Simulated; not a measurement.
# CH6AlClN2: a spread of methods and bases, part 2 of 2

Gaussian basis; the settings change from run to run. Earlier steps stand in the parts before.

## (6) RPA/cc-pVTZ-DK

Set apart from the defaults: multiplicity 3, a point charge of 2.00 e beside it.

Input file in.yaml:

```yaml
crystal:
  periodic: [false, false, false]
  atoms:
    - {symbol: N, position_ang: [-1.004760, 0.453639, 0.754164]}
    - {symbol: C, position_ang: [-1.207133, -0.400988, -0.505922]}
    - {symbol: Al, position_ang: [0.584040, 0.314071, -0.447757]}
    - {symbol: N, position_ang: [1.992371, -0.626385, 0.066303]}
    - {symbol: Cl, position_ang: [0.924839, 2.262439, -1.213765]}
    - {symbol: H, position_ang: [-1.574133, 1.289031, 0.765678]}
    - {symbol: H, position_ang: [-1.141225, -0.053246, 1.617869]}
    - {symbol: H, position_ang: [-1.433690, -1.427619, -0.226193]}
    - {symbol: H, position_ang: [-2.009472, -0.000856, -1.120087]}
    - {symbol: H, position_ang: [2.024198, -1.629641, 0.128687]}
    - {symbol: H, position_ang: [2.910363, -0.237345, 0.201520]}
basis:
  gaussian: {orbitals: cc-pVTZ-DK, point_charges: [{charge: 2.00, position_ang: [6.198, 0.266, -0.363]}]}
magnetization: {spin_polarized: true, initial_magnetization: 2}
hamiltonian: {xc: {name: PBE}}
correlation: {method: rpa}
```

Command:

```bash
> dft run in.yaml --threads 4 --pin off --events-out ev --progress --plain --max-ram 10444MiB
```

Output (excerpt; [...] marks lines left out):

```text
Functional definition: PBE
  name "PBE"
  cite "Perdew, Burke & Ernzerhof, Phys. Rev. Lett. 77, 3865 (1996) doi:10.1103/PhysRevLett.77.3865"
  parent pbe
[...]
1399 factors; integrals over basis functions are off by at most 1.4e-3 eV
[...]
a density is far from that of the atoms, so the factors are made again for it
1430 factors; integrals over basis functions are off by at most 1.4e-3 eV
[...]
mean field -23275.85732335 eV, -855.3719796905 hartree, gradient 2.4e-6 eV, S^2 2.004150; 6 other end points of the search recorded, 0 dependent functions left out
13 core orbitals not correlated: weight in the atoms' cores, before any rotation towards them, 1.000 or more for the frozen orbitals, at most 0.000 for the correlated occupied ones
reference -23227.92107682 eV, -853.6103551226 hartree; 16, 14 occupied and 213, 215 virtual orbitals, 1430 factors
Total energy: -23267.05339133 eV, -855.0484411561 hartree
Relativity: scalar
```

It took 44 s on 4 threads of Arm Neoverse V1, shared host; peak memory 0.79 GiB.

⟨S²⟩ 2.004.

## (7) wB97M-V/aug-cc-pVDZ

Changes to in.yaml since step 6:

```diff
@@ -15,5 +15,3 @@
 basis:
-  gaussian: {orbitals: cc-pVTZ-DK, point_charges: [{charge: 2.00, position_ang: [6.198, 0.266, -0.363]}]}
-magnetization: {spin_polarized: true, initial_magnetization: 2}
-hamiltonian: {xc: {name: PBE}}
-correlation: {method: rpa}
+  gaussian: {orbitals: aug-cc-pVDZ}
+hamiltonian: {xc: {name: wB97M-V}}
```

Launched as before.

Output (excerpt; [...] marks lines left out):

```text
Functional definition: wB97M-V
  name "wB97M-V"
  cite "Mardirossian & Head-Gordon, J. Chem. Phys. 144, 214110 (2016) doi:10.1063/1.4952647"
  cite "Becke, J. Chem. Phys. 107, 8554 (1997) doi:10.1063/1.475007"
  cite "Vydrov & Van Voorhis, J. Chem. Phys. 133, 244103 (2010) doi:10.1063/1.3521275"
  # Of w^i u^j: cxij and so on, Table III.
[...]
  gx(w, u) = 1 - cx + cx01*u + cx10*w
  gss(w, u) = css00 + css04*u^4 + css10*w + css20*w^2 + css43*w^4*u^3
  gos(w, u) = cos00 + cos10*w + (cos20 + cos21*u)*w^2 + (cos60 + cos61*u)*w^6
[...]
      + integral(e_c_pw_mod_opposite_spin*gos(b97_w_opposite, b97_u_opposite)) + vv10(b, c)
1749 factors; their error is unknown
696 factors; integrals over basis functions are off by at most 1.1e-5 eV
[...]
mean field -23235.44894046 eV, -853.8869990090 hartree, gradient 7.1e-5 eV, S^2 0.000000; 0 other end points of the search recorded, 0 dependent functions left out
reference -23235.44903138 eV, -853.8870023503 hartree; 28, 28 occupied and 149, 149 virtual orbitals, 1749 factors
Total energy: -23235.44903138 eV, -853.8870023503 hartree
```

Wall time 12 s (4 threads of Arm Neoverse V1, shared host); peak memory 0.62 GiB.

## (8) B2PLYP/def2-mTZVPP

Options: multiplicity 3.

Changes to in.yaml since step 7:

```diff
@@ -15,3 +15,5 @@
 basis:
-  gaussian: {orbitals: aug-cc-pVDZ}
-hamiltonian: {xc: {name: wB97M-V}}
+  gaussian: {orbitals: def2-mTZVPP}
+magnetization: {spin_polarized: true, initial_magnetization: 2}
+hamiltonian: {xc: {name: B2PLYP}}
+output: {forces: true}
```

Launched as before.

Output (excerpt; [...] marks lines left out):

```text
Functional definition: B2PLYP
  name "B2PLYP"
  cite "Grimme, J. Chem. Phys. 124, 034108 (2006) doi:10.1063/1.2148954"
  cite "Becke, Phys. Rev. A 38, 3098 (1988) doi:10.1103/PhysRevA.38.3098"
  cite "Lee, Yang & Parr, Phys. Rev. B 37, 785 (1988) doi:10.1103/PhysRevB.37.785"
[...]
1331 factors; integrals over basis functions are off by at most 1.3e-3 eV
[...]
mean field -23215.93398765 eV, -853.1698377208 hartree, gradient 2.6e-6 eV, S^2 2.004898; 3 other end points of the search recorded, 0 dependent functions left out
13 core orbitals not correlated: weight in the atoms' cores, before any rotation towards them, 1.000 or more for the frozen orbitals, at most 0.000 for the correlated occupied ones
reference -23215.93416707 eV, -853.1698443145 hartree; 16, 14 occupied and 117, 119 virtual orbitals, 1331 factors
second order -24.13536181 eV of doubles, -0.00000000 eV of singles
[...]
Atom 1 at    -1.207133    -0.400988    -0.505922 Å, force    -1.041767    -0.099682     0.128645 eV/Å
Atom 2 at     0.584040     0.314071    -0.447757 Å, force    -1.908170     1.352622    -1.307355 eV/Å
Atom 3 at     1.992371    -0.626385     0.066303 Å, force     1.436743    -0.702648     0.988147 eV/Å
Atom 4 at     0.924839     2.262439    -1.213765 Å, force    -0.017749     0.589847    -0.178912 eV/Å
Atom 5 at    -1.574133     1.289031     0.765678 Å, force     0.062007     0.162303    -0.043329 eV/Å
Atom 6 at    -1.141225    -0.053246     1.617869 Å, force     0.034491     0.016450     0.028344 eV/Å
Atom 7 at    -1.433690    -1.427619    -0.226193 Å, force     0.189239     0.052407    -0.050652 eV/Å
Atom 8 at    -2.009472    -0.000856    -1.120087 Å, force     0.063495     0.094171     0.006192 eV/Å
Atom 9 at     2.024198    -1.629641     0.128687 Å, force    -0.134050    -1.794918     0.135607 eV/Å
Atom 10 at     2.910363    -0.237345     0.201520 Å, force     1.507611     0.742459     0.170930 eV/Å
Dipole moment:    -0.305045    -0.492724     0.706416 e Å
```

Wall time 17 s (4 threads of Arm Neoverse V1, shared host); peak memory 0.87 GiB.

Largest force 2.680 eV/Å, dipole 4.39 D, ⟨S²⟩ 2.005.

## (9) B2PLYP/def2-TZVPD

Set apart from the defaults: multiplicity 3.

Changes to in.yaml since step 8:

```diff
@@ -15,5 +15,4 @@
 basis:
-  gaussian: {orbitals: def2-mTZVPP}
+  gaussian: {orbitals: def2-TZVPD}
 magnetization: {spin_polarized: true, initial_magnetization: 2}
 hamiltonian: {xc: {name: B2PLYP}}
-output: {forces: true}
```

Same command.

Output (excerpt; [...] marks lines left out):

```text
Functional definition: B2PLYP
  name "B2PLYP"
  cite "Grimme, J. Chem. Phys. 124, 034108 (2006) doi:10.1063/1.2148954"
  cite "Becke, Phys. Rev. A 38, 3098 (1988) doi:10.1103/PhysRevA.38.3098"
  cite "Lee, Yang & Parr, Phys. Rev. B 37, 785 (1988) doi:10.1103/PhysRevB.37.785"
[...]
1704 factors; integrals over basis functions are off by at most 1.3e-3 eV
[...]
mean field -23216.98934080 eV, -853.2086212337 hartree, gradient 1.9e-6 eV, S^2 2.005829; 9 other end points of the search recorded, 0 dependent functions left out
13 core orbitals not correlated: weight in the atoms' cores, before any rotation towards them, 1.000 or more for the frozen orbitals, at most 0.000 for the correlated occupied ones
reference -23216.98953214 eV, -853.2086282654 hartree; 16, 14 occupied and 225, 227 virtual orbitals, 1704 factors
second order -27.13780601 eV of doubles, -0.00000000 eV of singles
Total energy: -23224.31673976 eV, -853.4778981790 hartree
```

Wall time 44 s (4 threads of Arm Neoverse V1, shared host); peak memory 1 GiB.

⟨S²⟩ 2.006.

## (10) wB97/aug-pcseg-2

Changes to in.yaml since step 9:

```diff
@@ -15,4 +15,4 @@
 basis:
-  gaussian: {orbitals: def2-TZVPD}
-magnetization: {spin_polarized: true, initial_magnetization: 2}
-hamiltonian: {xc: {name: B2PLYP}}
+  gaussian: {orbitals: aug-pcseg-2}
+hamiltonian: {xc: {name: wB97}}
+output: {forces: true}
```

Launched as before.

Output (excerpt; [...] marks lines left out):

```text
Functional definition: wB97
  name "wB97"
  cite "Chai & Head-Gordon, J. Chem. Phys. 128, 084106 (2008) doi:10.1063/1.2834918"
  cite "Becke, J. Chem. Phys. 107, 8554 (1997) doi:10.1063/1.475007"
[...]
  # The coefficients of nought are those of the uniform gas.
[...]
      + integral(e_c_pw_opposite_spin*poly(b97_u_opposite, 1, cos1, cos2, cos3, cos4))
1573 factors; their error is unknown
890 factors; integrals over basis functions are off by at most 3.4e-5 eV
[...]
mean field -23239.45665013 eV, -854.0342796228 hartree, gradient 4.1e-5 eV, S^2 0.000000; 0 other end points of the search recorded, 0 dependent functions left out
[...]
reference -23239.45662889 eV, -854.0342788424 hartree; 28, 28 occupied and 348, 348 virtual orbitals, 1573 factors
Total energy: -23239.45662889 eV, -854.0342788424 hartree
Atom 0 at    -1.004760     0.453639     0.754164 Å, force    -0.077461     0.032196     0.115676 eV/Å
Atom 1 at    -1.207133    -0.400988    -0.505922 Å, force     0.094090    -0.005331    -0.060684 eV/Å
Atom 2 at     0.584040     0.314071    -0.447757 Å, force    -0.140044     0.075171    -0.056133 eV/Å
Atom 3 at     1.992371    -0.626385     0.066303 Å, force     0.073375    -0.027008    -0.004849 eV/Å
Atom 4 at     0.924839     2.262439    -1.213765 Å, force    -0.000526    -0.079538     0.020632 eV/Å
Atom 5 at    -1.574133     1.289031     0.765678 Å, force     0.030034    -0.052628     0.007294 eV/Å
Atom 6 at    -1.141225    -0.053246     1.617869 Å, force    -0.000341     0.035746    -0.062196 eV/Å
Atom 7 at    -1.433690    -1.427619    -0.226193 Å, force     0.004995     0.021290     0.006493 eV/Å
Atom 8 at    -2.009472    -0.000856    -1.120087 Å, force     0.009336     0.007731     0.019546 eV/Å
Atom 9 at     2.024198    -1.629641     0.128687 Å, force     0.021501     0.031940     0.014852 eV/Å
Atom 10 at     2.910363    -0.237345     0.201520 Å, force    -0.014959    -0.039568    -0.000631 eV/Å
Dipole moment:    -0.482514    -0.438331     0.521602 e Å
```

It took 19 s on 4 threads of Arm Neoverse V1, shared host; peak memory 1.4 GiB.

Largest force 0.169 eV/Å, dipole 4.01 D.

## (11) All runs side by side

```
               level  charge  multiplicity               geometry  functions  energy (eV)   time
      PBE0/def2-TZVP       0             3                relaxed        203   -23222.318   21 s
  revPBE/def2-mTZVPP       0             1                 shaken        146   -23222.007  2.7 s
rPW86-PBE/def2-mTZVP       0             1                relaxed        119   -23265.506  2.7 s
PBE-QIDH/aug-pcseg-2       1             2                 scaled        376   -23213.274   37 s
      RPA/cc-pVTZ-DK       0             3  relaxed, point charge        242   -23267.053   44 s
 wB97M-V/aug-cc-pVDZ       0             1                relaxed        177   -23235.449   12 s
  B2PLYP/def2-mTZVPP       0             3                relaxed        146   -23222.451   17 s
   B2PLYP/def2-TZVPD       0             3                relaxed        254   -23224.317   44 s
    wB97/aug-pcseg-2       0             1                relaxed        376   -23239.457   19 s
```

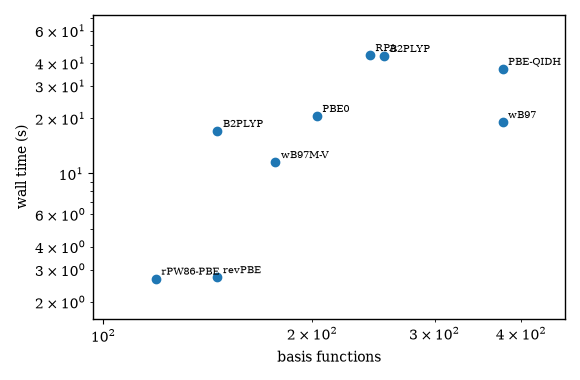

Wall time against the number of basis functions (shared host).

## (12) Results

This closing draws on all 2 parts.

| quantity | value |
| --- | --- |
| runs | 9 |
| quickest | rPW86-PBE/def2-mTZVP, 2.7 s |
| slowest | RPA/cc-pVTZ-DK, 44 s |
| spread of total energies, same state and geometry | 30.1 eV |
| dipole, same state and geometry | 4.01 to 4.18 D |

**Reading.** Run time spans a factor of 16, from rPW86-PBE/def2-mTZVP to RPA/cc-pVTZ-DK. The jobs differ in tasks and options as well as level. Total energies at one charge and spin differ by 30 eV between levels, so only differences within one level mean anything. At the PBE0-D4/def2-TZVP geometry and in the same state, the sound runs without point charges leave forces up to 0.51 eV/Å (rPW86-PBE/def2-mTZVP).
